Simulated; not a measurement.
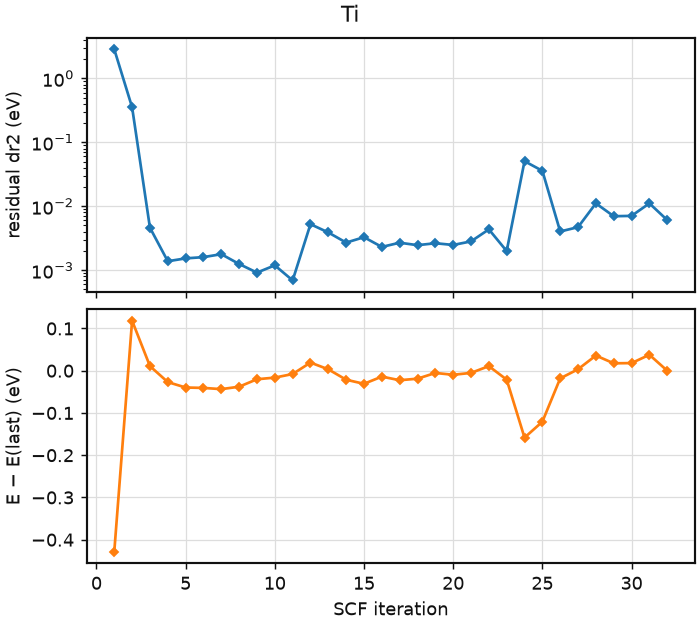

The plot shows the SCF iterations of a calculation: density residual dr2, Harris–Foulkes energy less its last value.

Ti (2 atoms in the cell), run with an electronic-structure code.

```
crystal:
  lattice:
    - [2.9090734807, 0.0, 0.0]
    - [-1.4545367404, 2.5193315358, 0.0]
    - [0.0, 0.0, 4.6882665852]
  atoms:
    - { symbol: Ti, position: [0.3333333333, 0.6666666667, 0.25] }
    - { symbol: Ti, position: [0.6666666667, 0.3333333333, 0.75] }
basis:
  ecutwfc: "51.4 Ry"
kpoints:
  mp_grid: { grid: [24, 24, 12] }
hamiltonian:
  xc: pbe
  hubbard: { sites: [{ species: Ti, l: d, u_eff: 6.0 }], double_counting: fll }
scf:
  occupations: { method: gaussian, width: 0.1 }
output:
  forces: true
  eigenvalues: true
  stress: true
```

Launched with:
```bash
dft run input.yaml --threads 1 --pin off --max-ram 2560MiB --backend cpu --events-out ev --progress --plain --runs-dir out
```

**How did this run end?**

It was still iterating, at step 32, when the time limit ended it. The residual wanders between about 2 × 10⁻³ and 0.05 over the last 11 steps, with no lasting fall. After iteration 31 the program gave up density mixing and went on by direct minimisation of the free energy.

Run time: the run behind this (2 atoms in its input) was stopped at its time limit after 48 s of wall time on one thread of AMD EPYC 9R45 (Zen 5), with a peak memory of 1.4 GiB. The host was shared, and the program was a development build.
